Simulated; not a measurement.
# NiS2: magnetic states, part 3 of 3

Aim: for NiS2, compare magnetic states; the runs are single point and relaxing cell and atoms.

DFT r2SCAN, scalar-relativistic, plane waves, PAW. The steps go on from the part before.

### Step 5. Relaxing cell and atoms: moments +−+−, mesh 6×6×6

Contents of input.yaml:

```yaml
crystal:
  lattice:
    - [5.6893, 0.0, 0.0]
    - [0.0, 5.6893, 0.0]
    - [0.0, 0.0, 5.6893]
  atoms:
    - { symbol: Ni, position: [0.0, 0.0, 0.0], spin: 1.5 }
    - { symbol: Ni, position: [0.5, 0.0, 0.5], spin: -1.5 }
    - { symbol: Ni, position: [0.5, 0.5, 0.0], spin: 1.5 }
    - { symbol: Ni, position: [0.0, 0.5, 0.5], spin: -1.5 }
    - { symbol: S, position: [0.3955, 0.3955, 0.3955] }
    - { symbol: S, position: [0.1045, 0.6045, 0.8955] }
    - { symbol: S, position: [0.8955, 0.1045, 0.6045] }
    - { symbol: S, position: [0.6045, 0.8955, 0.1045] }
    - { symbol: S, position: [0.6045, 0.6045, 0.6045] }
    - { symbol: S, position: [0.8955, 0.3955, 0.1045] }
    - { symbol: S, position: [0.1045, 0.8955, 0.3955] }
    - { symbol: S, position: [0.3955, 0.1045, 0.8955] }
magnetization:
  spin_polarized: true
scf:
  occupations: { method: gaussian, width: 0.02 }
output:
  forces: true
  stress: true
  populations: true
  write_density: true
  write_potential: true
  elf: true
  volumetric_format: npy
hamiltonian:
  xc: r2scan
relax:
  f_tol: 0.01
  cell: { stress_tol: 0.05 }
kpoints:
  mp_grid: { grid: [6, 6, 6] }
```

The run is started by

```bash
$ dft run input.yaml --threads 4 --pin off --max-ram 8192MiB --backend cpu --events-out ev --progress --plain --runs-dir out
```

Log:

```text
Warning: RAYON_NUM_THREADS=4 ignored (pool sized by the plan → 4); use --threads N
Engine: dft, aarch64-unknown-linux-gnu
Pseudopotentials: kind: paw
Pseudopotential: Ni, paw, valence charge 18, recommended cutoff 500 eV (meta_gga), Ni.paw
Pseudopotential: S, paw, valence charge 6, recommended cutoff 500 eV (meta_gga), S.paw
Functional definition: r2SCAN
  parameter k0 = 0.174
  parameter k1 = 0.065
  parameter a1 = 4.9479
  exchange = r2scan_x(k0 = k0, k1 = k1, a1 = a1)
  correlation = r2scan_c
Crystal: 12 atoms, lattice volume = 184.152 Å³
Basis set: ecut = 500 eV, 4697 PW (Γ), exchange–correlation on 180×180×180 points (64 copies of the dense FFT grid, shifted against one another)
Bands: 76, of which v1, the nominal top of the filled ones, is band 60 counted from 1 (59 counted from 0)
Symmetry: 4 space group operations
Space group: P21/c (ITA 14), of the structure as read, at distance tolerance 5.7e-5 Å
Magnetic group: BNS 61.436 (UNI 534), of the structure as read, at distance tolerance 5.7e-5 Å
k-points: 80 of 216
Non-local potential: Ni, projectors of the file, l = 0: 3, l = 1: 2, l = 2: 3, l = 3: 1
Non-local potential: S, projectors of the file, l = 0: 2, l = 1: 2, l = 2: 2
PAW form: soft (Blöchl's): semilocal exchange-correlation on the pseudo side does not see the compensation charge
PAW frozen core: Ni, regenerated for the run's functional (the file was generated under x = pbe(κ = 0.804, μ = 0.2195149727645171), c = pbe(β = 0.06672455060314922))
PAW frozen core: S, regenerated for the run's functional (the file was generated under x = pbe(κ = 0.804, μ = 0.2195149727645171), c = pbe(β = 0.06672455060314922))
PAW one-centre angular grid: Ni, 590 points (default); XC on 160 Gauss nodes
PAW one-centre angular grid: S, 302 points (default); XC on 160 Gauss nodes
Initial density: superposition of atomic densities (chi_scale 0.1, normalization cell, long waves kept (reshape's long-wave potential 0.00 eV rms))
Starting moments: Σ|m| = 6 μB on 4 of 12 sites
Starting magnetic order: altermagnet, d-wave, planar spin-momentum locking; spin-degenerate planes through Γ normal to [0 0 1], [0 1 0] of the run's lattice
Initial wavefunctions: pseudopotential atomic-orbital guess
Functional: x = r2scan, c = r2scan; τ floored in thin density (d = 2e-4 eV/Å³)
SCF iter   1: F=—  HF=-30624.751904 eV  |F-HF|=—  |Δ(HF+E_count)|=         —  Δρ=4.33e-2 (↑4.33e-2 ↓4.33e-2)  dr2=8.99e0  dr2_τ=4.90e-2  dr2_m=6.27e-1  M=0.003 μB ∫|m|=5.487 μB  β_m=0.30  ethr=3.10e-3  ⟨swp⟩=5.9  Hψ=46308  notcnv=0  defer=262
Mixer restart at iter 1: flushing history
preconditioner: auto → Kerker (q_TF=auto, 2.540 Å⁻¹)  [metal: Δε(μ)=0.005 eV  Ē_g=9.373 eV  σ=0.020 eV  W_gap=0.13  n_scr=56 (ndim 8)  ℏωp=25.7 eV  f_vac=0.000  D(μ)=10.53/eV (n_scr^D=92)]
spin=Collinear: Kerker preconditioning applied to the charge; magnetization (m = ρ↑ − ρ↓) channel mixes plain (no charge-response kernel on spin).
SCF iter   2: F=—  HF=-30629.371692 eV  |F-HF|=—  |Δ(HF+E_count)|=    4.62e0  Δρ=2.85e-2 (↑2.85e-2 ↓2.85e-2)  dr2=3.45e0  dr2_τ=1.99e-2  dr2_m=3.86e-1  M=-0.003 μB ∫|m|=5.752 μB  β_m=0.30  ethr=3.10e-3  ⟨swp⟩=2.4  Hψ=19078  notcnv=0  defer=1424  κ⁻¹=1.0e0(r=1)
SCF iter   3: F=—  HF=-30632.348673 eV  |F-HF|=—  |Δ(HF+E_count)|=    2.98e0  Δρ=1.49e-2 (↑1.49e-2 ↓1.48e-2)  dr2=1.29e0  dr2_τ=6.86e-3  dr2_m=9.32e-2  M=0.002 μB ∫|m|=5.917 μB  β_m=0.30  ethr=2.87e-3  ⟨swp⟩=2.5  Hψ=16827  notcnv=0  defer=1424  κ⁻¹=8.5e-2(r=2)
SCF iter   4: F=—  HF=-30632.168107 eV  |F-HF|=—  |Δ(HF+E_count)|=   1.81e-1  Δρ=7.63e-3 (↑7.63e-3 ↓7.55e-3)  dr2=1.52e-1  dr2_τ=1.57e-3  dr2_m=1.82e-2  M=-0.002 μB ∫|m|=6.271 μB  β_m=0.30  ethr=1.07e-3  ⟨swp⟩=3.1  Hψ=22034  notcnv=0  defer=1280  κ⁻¹=5.0e-3(r=3)
SCF iter   5: F=—  HF=-30632.588259 eV  |F-HF|=—  |Δ(HF+E_count)|=         —  Δρ=5.28e-3 (↑5.18e-3 ↓5.28e-3)  dr2=5.47e-2  dr2_τ=9.88e-4  dr2_m=2.56e-2  M=-0.001 μB ∫|m|=6.417 μB  β_m=0.30  ethr=1.26e-4  ⟨swp⟩=3.1  Hψ=23272  notcnv=0  defer=1280
Mixer restart at iter 5: flushing history
SCF iter   6: F=—  HF=-30632.658130 eV  |F-HF|=—  |Δ(HF+E_count)|=   6.99e-2  Δρ=5.14e-3 (↑5.14e-3 ↓5.11e-3)  dr2=5.44e-2  dr2_τ=4.41e-4  dr2_m=2.40e-2  M=-0.002 μB ∫|m|=6.469 μB  β_m=0.30  ethr=4.56e-5  ⟨swp⟩=2.0  Hψ=13424  notcnv=0  defer=1280  κ⁻¹=1.0e0(r=1)
SCF iter   7: F=—  HF=-30632.693591 eV  |F-HF|=—  |Δ(HF+E_count)|=   3.55e-2  Δρ=4.66e-3 (↑4.66e-3 ↓4.64e-3)  dr2=4.45e-2  dr2_τ=3.59e-4  dr2_m=2.11e-2  M=-0.002 μB ∫|m|=6.498 μB  β_m=0.30  ethr=4.54e-5  ⟨swp⟩=2.0  Hψ=13418  notcnv=0  defer=1280  κ⁻¹=1.3e-1(r=2)
SCF iter   8: F=—  HF=-30632.769838 eV  |F-HF|=—  |Δ(HF+E_count)|=   7.62e-2  Δρ=2.09e-3 (↑1.99e-3 ↓2.09e-3)  dr2=7.08e-3  dr2_τ=4.04e-5  dr2_m=5.63e-3  M=-0.000 μB ∫|m|=6.662 μB  β_m=0.30  ethr=3.71e-5  ⟨swp⟩=3.8  Hψ=22860  notcnv=0  defer=1280  κ⁻¹=8.6e-4(r=3)
SCF iter   9: F=—  HF=-30632.769871 eV  |F-HF|=—  |Δ(HF+E_count)|=   3.30e-5  Δρ=7.83e-4 (↑7.70e-4 ↓7.83e-4)  dr2=2.24e-3  dr2_τ=1.17e-5  dr2_m=7.91e-5  M=-0.000 μB ∫|m|=6.679 μB  β_m=0.30  ethr=5.90e-6  ⟨swp⟩=2.1  Hψ=20690  notcnv=0  defer=1280  κ⁻¹=3.2e-4(r=4)
SCF iter  10: F=—  HF=-30632.770120 eV  |F-HF|=—  |Δ(HF+E_count)|=   2.48e-4  Δρ=3.75e-4 (↑3.75e-4 ↓3.57e-4)  dr2=5.39e-4  dr2_τ=1.71e-6  dr2_m=1.74e-5  M=0.000 μB ∫|m|=6.675 μB  β_m=0.30  ethr=1.87e-6  ⟨swp⟩=2.0  Hψ=15315  notcnv=0  defer=1280  κ⁻¹=2.3e-4(r=5)
SCF iter  11: F=—  HF=-30632.770089 eV  |F-HF|=—  |Δ(HF+E_count)|=   3.12e-5  Δρ=1.67e-4 (↑1.67e-4 ↓1.59e-4)  dr2=1.05e-4  dr2_τ=4.01e-7  dr2_m=5.39e-6  M=0.000 μB ∫|m|=6.678 μB  β_m=0.76  ethr=4.49e-7  ⟨swp⟩=1.0  Hψ=12160  notcnv=0  defer=1280  κ⁻¹=1.0e-4(r=6)
SCF iter  12: F=—  HF=-30632.770074 eV  |F-HF|=—  |Δ(HF+E_count)|=   1.45e-5  Δρ=3.32e-5 (↑2.80e-5 ↓3.32e-5)  dr2=2.35e-6  dr2_τ=3.81e-8  dr2_m=3.78e-7  M=0.000 μB ∫|m|=6.680 μB  β_m=0.62  ethr=8.78e-8  ⟨swp⟩=2.4  Hψ=19695  notcnv=0  defer=1280  κ⁻¹=1.3e-5(r=7)
SCF iter  13: F=—  HF=-30632.770079 eV  |F-HF|=—  |Δ(HF+E_count)|=   5.11e-6  Δρ=3.56e-5 (↑3.56e-5 ↓3.19e-5)  dr2=3.79e-6  dr2_τ=1.58e-8  dr2_m=4.58e-8  M=0.000 μB ∫|m|=6.681 μB  β_m=0.30  ethr=1.96e-9  ⟨swp⟩=2.0  Hψ=19223  notcnv=0  defer=1280  κ⁻¹=5.0e-6(r=8)
SCF iter  14: F=—  HF=-30632.770081 eV  |F-HF|=—  |Δ(HF+E_count)|=   1.98e-6  Δρ=1.46e-5 (↑1.46e-5 ↓1.29e-5)  dr2=6.90e-7  dr2_τ=2.78e-9  dr2_m=6.64e-8  M=0.000 μB ∫|m|=6.681 μB  β_m=0.30  ethr=1.96e-9  ⟨swp⟩=2.0  Hψ=21762  notcnv=0  defer=1280  κ⁻¹=4.3e-7(r=8)
SCF iter  15: F=—  HF=-30632.770082 eV  |F-HF|=—  |Δ(HF+E_count)|=   3.93e-7  Δρ=1.91e-5 (↑1.58e-5 ↓1.91e-5)  dr2=9.99e-7  dr2_τ=3.25e-9  dr2_m=2.19e-7  M=-0.000 μB ∫|m|=6.681 μB  β_m=0.30  ethr=5.75e-10  ⟨swp⟩=2.0  Hψ=21603  notcnv=0  defer=1280  κ⁻¹=1.7e-7(r=8)
SCF iter  16: F=—  HF=-30632.770082 eV  |F-HF|=—  |Δ(HF+E_count)|=   2.01e-8  Δρ=3.14e-6 (↑3.14e-6 ↓2.19e-6)  dr2=3.07e-8  dr2_τ=2.11e-10  dr2_m=2.34e-9  M=-0.000 μB ∫|m|=6.681 μB  β_m=0.74  ethr=5.75e-10  ⟨swp⟩=2.0  Hψ=17624  notcnv=0  defer=1280  κ⁻¹=1.3e-7(r=8)
SCF iter  17: F=-30632.770082 eV  HF=-30632.770082 eV  |F-HF|=1.88e-8  |Δ(HF+E_count)|=   8.53e-9  Δρ=3.39e-6 (↑3.39e-6 ↓1.78e-6)  dr2=2.19e-8  dr2_τ=8.44e-11  dr2_m=2.70e-9  M=0.000 μB ∫|m|=6.680 μB  ethr=2.56e-11  ⟨swp⟩=5.5  Hψ=73438  notcnv=0
SCF 1 converged in 17 iterations: F = -30632.770082 eV  dr2 = 2.19e-8
relax step   1: F+E_penalty+E_count = -30632.77008173 eV  Δ(F+E_penalty+E_count) = +0.000e0 eV  max|allowed force component| = 2.257e-1 eV/Å  Δτ_max = 0.0000 Å  P = +0.539 GPa  Ω = 184.152 Å³  (17 SCF iters, dr2 threshold 1.00e-7 eV, accepted)
[... from here on, the SCF cycles and remarks between the steps are left out ...]
relax step   2: F+E_penalty+E_count = -30632.77991825 eV  Δ(F+E_penalty+E_count) = -9.837e-3 eV  max|allowed force component| = 7.406e-2 eV/Å  Δτ_max = 0.0155 Å  P = +0.077 GPa  Ω = 184.410 Å³  energy of the carried Pulay correction = -1.322e-4 eV  (7 SCF iters, dr2 threshold 1.20e-6 eV, accepted)
relax step   3: F+E_penalty+E_count = -30632.78411896 eV  Δ(F+E_penalty+E_count) = -4.201e-3 eV  max|allowed force component| = 1.387e-2 eV/Å  Δτ_max = 0.0062 Å  P = -0.056 GPa  Ω = 184.466 Å³  energy of the carried Pulay correction = -1.610e-4 eV  (7 SCF iters, dr2 threshold 9.81e-7 eV, accepted)
relax step   4: F+E_penalty+E_count = -30632.78430065 eV  Δ(F+E_penalty+E_count) = -1.817e-4 eV  max|allowed force component| = 4.955e-3 eV/Å  Δτ_max = 0.0007 Å  P = -0.020 GPa  Ω = 184.356 Å³  energy of the carried Pulay correction = -1.042e-4 eV  (7 SCF iters, dr2 threshold 5.32e-8 eV, accepted)
relax step   5: F+E_penalty+E_count = -30632.78435880 eV  Δ(F+E_penalty+E_count) = -5.815e-5 eV  max|allowed force component| = 1.856e-3 eV/Å  Δτ_max = 0.0006 Å  P = -0.001 GPa  Ω = 184.311 Å³  energy of the carried Pulay correction = -8.123e-5 eV  (7 SCF iters, dr2 threshold 1.03e-8 eV, accepted)
relax step   6: F+E_penalty+E_count = -30632.78435770 eV  Δ(F+E_penalty+E_count) = +1.102e-6 eV  max|allowed force component| = 2.218e-4 eV/Å  Δτ_max = 0.0001 Å  P = -0.001 GPa  Ω = 184.316 Å³  energy of the carried Pulay correction = -8.400e-5 eV  (8 SCF iters, accepted)
relax step   7: F+E_penalty+E_count = -30632.78446846 eV  Δ(F+E_penalty+E_count) = -1.108e-4 eV  max|allowed force component| = 2.243e-4 eV/Å  Δτ_max = 0.0000 Å  P = -0.000 GPa  Ω = 184.316 Å³  stress off target by 6.20e-4 GPa  SCF on the basis re-selected at this cell (its energy is not comparable with the rows above)  (11 SCF iters)
basis re-selected at this cell: Δ(F+E_penalty+E_count) = -1.108e-4 eV, ΔP = +0.000 GPa vs the last step (what re-selecting the basis moved, of the pressure what is left beyond the Pulay correction that the steps carried, after the strain that the cell walked since its last selection, with what the two solves' SCF thresholds leave and, on support functions, any second-order correction that the steps lacked; it is no measure of the basis error at this ecutwfc). This SCF's stress stands 6.20e-4 GPa from its target on what of the cell is left free (relax.cell.stress_tol is 5.00e-2 GPa) and its largest allowed force component is 2.24e-4 eV/Å (relax.f_tol is 1.00e-2 eV/Å): within both
SCF converged after 11 iterations
Stability not checked: this state was not tested for a lower state beside it, because the mixer in use, unlike msr1, does not test its closes by its own steps (another_mixer; see scf.mixing.algorithm and scf.lower_state_search)
Magnetization: 0.0000 μB (60.0000 up, 60.0000 down)
Absolute magnetization: 6.6813 μB (∫|ρ↑−ρ↓|, with the PAW one-centre terms)
Spin contamination: 3.5288 ħ² per cell (⟨S²⟩ above its minimum at these occupations)
Per-site moments (μB) at R_I (Å): [(1.3146634367866725, 0.9881735667482465), (-1.314663387504658, 0.9881735274301298), (1.314663436786673, 0.9881735667482466), (-1.3146633875046578, 0.9881735274301303), (-0.05651559475780901, 0.8575285080542457), (0.05651558250037873, 0.857528514675337), (-0.05651559475780902, 0.857528508054246), (0.05651558250037878, 0.8575285146753361), (-0.056515594757809026, 0.8575285080542457), (0.05651558250037897, 0.857528514675337), (-0.05651559475780924, 0.857528508054246), (0.05651558250037866, 0.8575285146753361)]
Free energy (F): -30632.784468 eV
Harris-Foulkes:  -30632.784468 eV  (|F-HF|=1.82e-11)
Internal energy: -30632.784460 eV  (E = F + TS)
E sigma→0 (E₀):  -30632.784464 eV
Entropy (-TS):   -0.000008 eV (-0.001 meV/atom)
Fermi energy:    11.157423 eV
--- Per-component energies (eV) ---
  E_band       = -1694.079990
  E_kinetic    = 1970.865938
  E_local      = -19848.189036  (includes V_loc(G=0)·N_el)
  E_nonlocal   = 2803.910678
  E_hartree    = 8410.052351
  E_xc         = -1044.871222
  E_vxc        = -1215.045035  (∫ρ·V_xc dr)
  E_paw        = -11461.098183  (= ΣΔE_a)
  E_vpaw       = -2293.204172  (= ΣTr[D̂ρ^β])
  E_aug_tail   = 0.000977  (compensation charges beyond the density's cutoff)
  E_vtau       = 67.476431  (kinetic-family band-sum trace: ∫τ·v_τ [+ j·A + Jᵃ·Aᵃ] dr)
  E_ewald      = -11461.377555
  E_core_change = -2.078408  (= ΣΔE_core)
  E_smearing   = -0.000008  (= −TS)
  E_closure    = 0.000000  (closes the sum)
  Σ components = -30632.784468   (vs F -30632.784468, Δ=0.00e0)
--- Forces (eV/Å), atoms counted from 1 ---
  atom   1  Ni    -0.00000000    -0.00000000    -0.00000000
  atom   2  Ni    -0.00000000     0.00000000     0.00000000
  atom   3  Ni     0.00000000     0.00000000     0.00000000
  atom   4  Ni    -0.00000000     0.00000000    -0.00000000
  atom   5  S      0.00022424     0.00018819     0.00019529
  atom   6  S     -0.00022433    -0.00018755     0.00019659
  atom   7  S      0.00022424    -0.00018819    -0.00019529
  atom   8  S     -0.00022433     0.00018755    -0.00019659
  atom   9  S     -0.00022424    -0.00018819    -0.00019529
  atom  10  S      0.00022433     0.00018755    -0.00019659
  atom  11  S     -0.00022424     0.00018819     0.00019529
  atom  12  S      0.00022433    -0.00018755     0.00019659
  max |Σ_I F_I| component: 0.00e0 eV/Å
--- Stress (GPa, compression-positive) ---
       -0.000620      -0.000000      -0.000000
       -0.000000      -0.000250      -0.000001
       -0.000000      -0.000001       0.000180
  P = ⅓ Tr σ = -0.0002 GPa (-0.002 kbar)
--- Band table (eV; the first three rows and the last of 160) ---
  k-point 0 ↑: bands = ["-98.2692", "-98.2692", "-95.9223", "-95.9223", "-57.2243", "-57.2243", "-57.1879", "-57.1878", "-57.0847", "-57.0846", "-54.9312", "-54.9312", "-54.9078", "-54.9076", "-54.8825", "-54.8823", "-6.9508", "-5.5823", "-5.5111", "-5.4537", "-2.1298", "-2.0715", "-1.9941", "-1.1092", "3.8238", "3.8989", "3.9869", "4.3340", "4.3343", "4.3883", "4.4306", "5.1378", "5.1782", "5.2124", "5.2249", "5.2453", "5.4688", "5.7454", "6.0465", "6.2647", "6.8596", "6.8979", "6.9732", "6.9815", "7.1509", "7.3724", "7.5153", "7.7488", "7.8264", "7.8642", "7.9847", "8.1250", "8.2818", "8.4273", "8.5024", "8.5298", "9.0707", "9.6414", "10.0759", "11.1241", "11.8247", "11.9795", "12.1550", "12.6099", "12.8217", "13.6980", "13.7506", "13.7885", "16.1253", "16.9761", "17.0559", "17.1015", "17.5795", "17.7180", "17.7711", "18.3451"]
[... 3 lines left out ...]
--- Relaxed structure (6 steps of the walk, 6 accepted, 1 SCFs on fresh bases) ---
  F+E_penalty+E_count = -30632.78446846 eV   max|allowed force component| = 2.243e-4 eV/Å   (the final SCF, on the basis selected at the relaxed cell)
  cell:  # Å, volume = 184.3160 Å³
    - [5.6816351109159715, 0.0, 0.0]
    - [0.0, 5.6896237288625935, 6.881655982412787e-8]
    - [0.0, 6.881655982412787e-8, 5.701723520022577]
  atoms:
    - { symbol: Ni, position: [2.6600206219177808e-20, 1.3101594107953252e-20, 2.034717266765467e-20] }
    - { symbol: Ni, position: [0.49999999999999994, 1.3102540902839958e-20, 0.5000000000000001] }
    - { symbol: Ni, position: [0.49999999999999994, 0.5000000000000001, 2.034864306880448e-20] }
    - { symbol: Ni, position: [2.6600206219177808e-20, 0.5000000000000001, 0.5] }
    - { symbol: S, position: [0.3956701148947186, 0.3947114029503398, 0.3932914501658579] }
    - { symbol: S, position: [0.10432988292451092, 0.6052885868322082, 0.893291430527564] }
    - { symbol: S, position: [0.8956701148947186, 0.10528859704966022, 0.6067085498341422] }
    - { symbol: S, position: [0.6043298829245108, 0.8947114131677921, 0.10670856947243605] }
    - { symbol: S, position: [0.6043298851052813, 0.6052885970496603, 0.6067085498341421] }
    - { symbol: S, position: [0.8956701170754888, 0.39471141316779196, 0.10670856947243605] }
    - { symbol: S, position: [0.10432988510528139, 0.8947114029503398, 0.3932914501658579] }
    - { symbol: S, position: [0.39567011707548905, 0.105288586832208, 0.8932914305275639] }
--- Löwdin populations: 12 sites ---
  site symbol       q [e]    m [muB]
     0     Ni     17.1834     1.2416
     1     Ni     17.1834    -1.2416
     2     Ni     17.1834     1.2416
     3     Ni     17.1834    -1.2416
     4      S      6.2708    -0.1076
     5      S      6.2708     0.1076
     6      S      6.2708    -0.1076
     7      S      6.2708     0.1076
     8      S      6.2708    -0.1076
     9      S      6.2708     0.1076
    10      S      6.2708    -0.1076
    11      S      6.2708     0.1076
  spilling = 0.009169 (of n_electrons = 120.000000)
```

It took 12 min on 4 threads of Arm Neoverse V1, shared host; peak memory 2.5 GiB.

Relaxation path:

| step | E - E(step 1) (eV/cell) | largest force component (eV/Å) | pressure (GPa) | volume (Å³) |
| --- | --- | --- | --- | --- |
| 1 | 0.0000 | 0.2257 | 0.54 | 184.15 |
| 2 | -0.0098 | 0.0741 | 0.08 | 184.41 |
| 3 | -0.0140 | 0.0139 | -0.06 | 184.47 |
| 4 | -0.0142 | 0.0050 | -0.02 | 184.36 |
| 5 | -0.0143 | 0.0019 | 0.00 | 184.31 |
| 6 | -0.0143 | 0.0002 | 0.00 | 184.32 |
| 7 | -0.0144 | 0.0002 | 0.00 | 184.32 |

Step 1 is the start. Step 7 repeats the geometry before it on a plane-wave basis chosen anew for that cell, so its energy need not be comparable with the rows above.

|  | before | after | change |
| --- | --- | --- | --- |
| a (Å) | 5.689 | 5.682 | -0.1 % |
| b (Å) | 5.689 | 5.690 | 0.0 % |
| c (Å) | 5.689 | 5.702 | +0.2 % |
| volume (Å³/atom) | 15.35 | 15.36 | +0.1 % |
| shortest distance (Å) | 2.060 | 2.079 | +0.9 % |
| space group (0.01 Å) | Pa-3 | Pbca | changed |

Per atom:

```
atom  moment in the atom's sphere (μB)  Löwdin electrons
 Ni1                              1.31             17.18
 Ni2                             -1.31             17.18
 Ni3                              1.31             17.18
 Ni4                             -1.31             17.18
  S5                             -0.06              6.27
  S6                              0.06              6.27
  S7                             -0.06              6.27
  S8                              0.06              6.27
  S9                             -0.06              6.27
 S10                              0.06              6.27
 S11                             -0.06              6.27
 S12                              0.06              6.27
```

The Löwdin counts miss 1.10 of the 120 electrons, which the atomic orbitals do not span, so they are no charges.

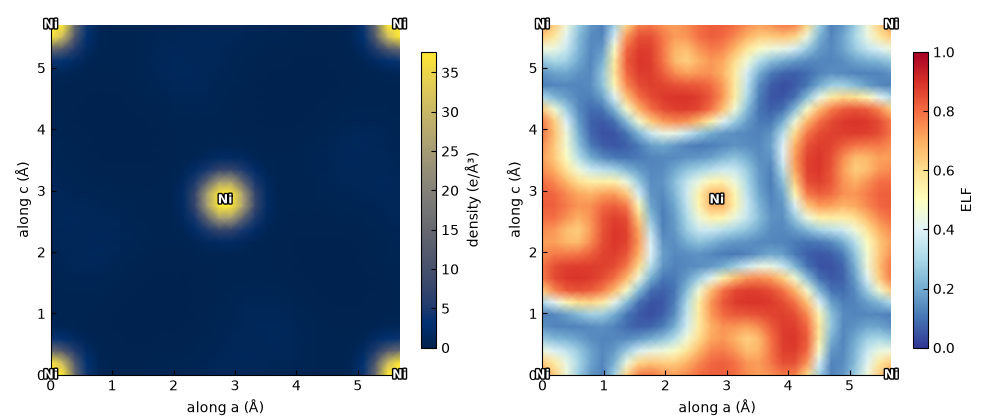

Density (left) and ELF (right) in a lattice plane of the grid's cell (edges 5.68 and 5.70 Å, at 0.000 of the third edge), which holds Ni. Only atoms in the plane are labelled; the density scale stops at 37.61 e/Å³. Both are smooth fields of the valence electrons: close to the nuclei they are not physical.

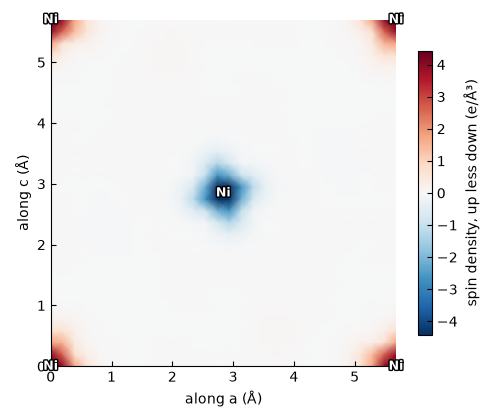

Spin density in a lattice plane of the grid's cell (edges 5.68 and 5.70 Å, at 0.000 of the third edge), which holds Ni.

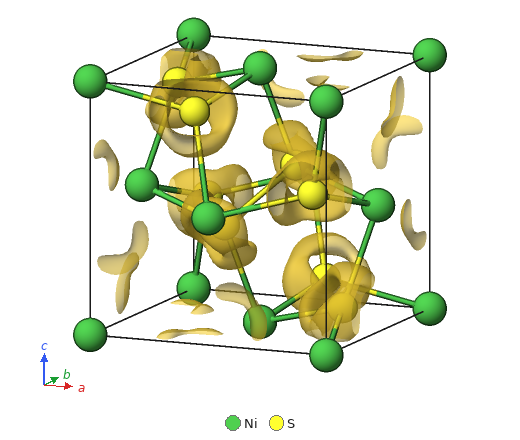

Surface of ELF = 0.85, drawn in one cell.

The highest ELF values outside the cores: 0.92 on the S–Ni line, 0.8 Å from S; 0.92 in the shell around S, 0.7 Å from S; 0.83 on the S–S line, 0.9 Å from S.

### Step 6. Summary of results

The summary covers parts 1 to 3.

| step | k mesh | volume (Å³/atom) | pressure (GPa) | energy above the lowest (meV/atom) | gap on the mesh (eV) | moment (μB/cell) | largest site moment (μB) | time |
| --- | --- | --- | --- | --- | --- | --- | --- | --- |
| 2 | 6×6×6 | 15.35 | 0.5 | 1.2 | 0.02 | 0.00 | 1.32 | 3.4 min |
| 3 | 8×8×8 | 15.35 | -4.6 | 125.1 | n/a | 0.00 | 0.00 | 24 s |
| 4 | 8×8×8 | 15.35 | 1.1 | 26.6 | 0.00 | 7.84 | 1.42 | 2 min |
| 5 | 6×6×6 | 15.36 | 0.0 | 0.0 | 0.07 | 0.00 | 1.31 | 12 min |

| quantity | value |
| --- | --- |
| relaxed cell, step 5 | a = 5.682 Å, b = 5.690 Å, c = 5.702 Å, α = 90.00°, β = 90.00°, γ = 90.00° |

Among the states tried with r2SCAN, step 5 (moments +−+−) is lowest, 26.6 meV/atom under the next distinct state, step 4; cells and meshes that differ add noise of their own. Other magnetic orders or occupations could lie lower; they were not searched in full.
